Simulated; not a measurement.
# Infrared lines of KF

Carobbiite (KF), cubic, space group Fm3̄m (No. 225); a = 5.158 Å. The modes were computed with LDA by linear response (a plane-wave cutoff of 925 eV and 8 × 8 × 8 k-points), at the computed lattice constants. Each line is drawn with a width of 12 cm⁻¹, chosen for the plot; the lines are those of transverse modes, and the longitudinal ones of polar modes lie higher.

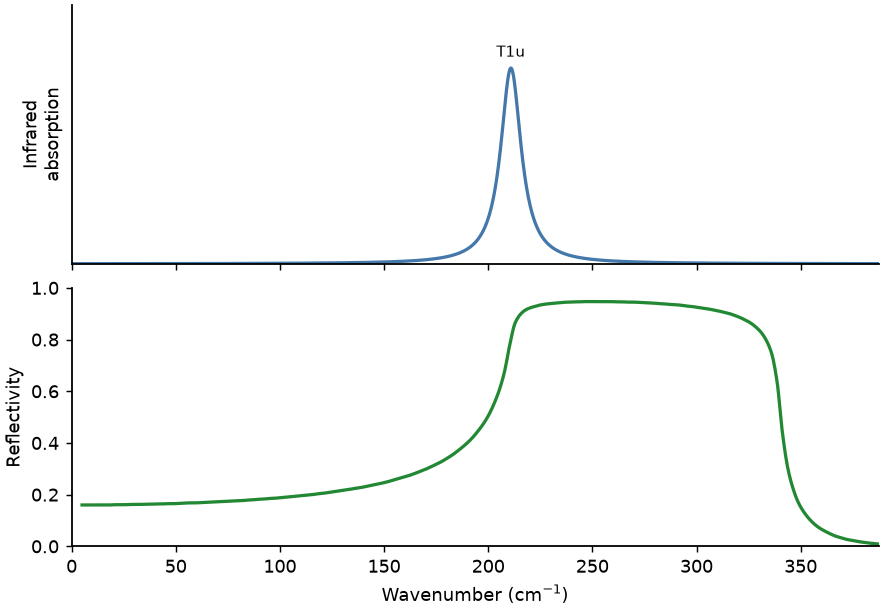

With two atoms in the primitive cell there are 3 optical modes. The two transverse ones lie at 210.9 cm⁻¹; the longitudinal one is lifted by its electric field. No mode appears in both spectra, as must be in a crystal with inversion symmetry. The vibrations raise the dielectric constant from 2.10 (electrons alone) to 5.44. By the Lyddane–Sachs–Teller relation the longitudinal partner of the single infrared mode then lies at 340 cm⁻¹. More than 80 % of the light is reflected from about 210 to 335 cm⁻¹: the reststrahlen band. The reflectivity treats each mode as an oscillator whose damping is assumed to be 2 % of its frequency.

Measured cost: 54 s on 4 threads of Arm Neoverse V1, shared host (DFPT phonons and Raman tensors, LDA, KF, 2 atoms, k-mesh 8×8×8, cutoff 925.2 eV).
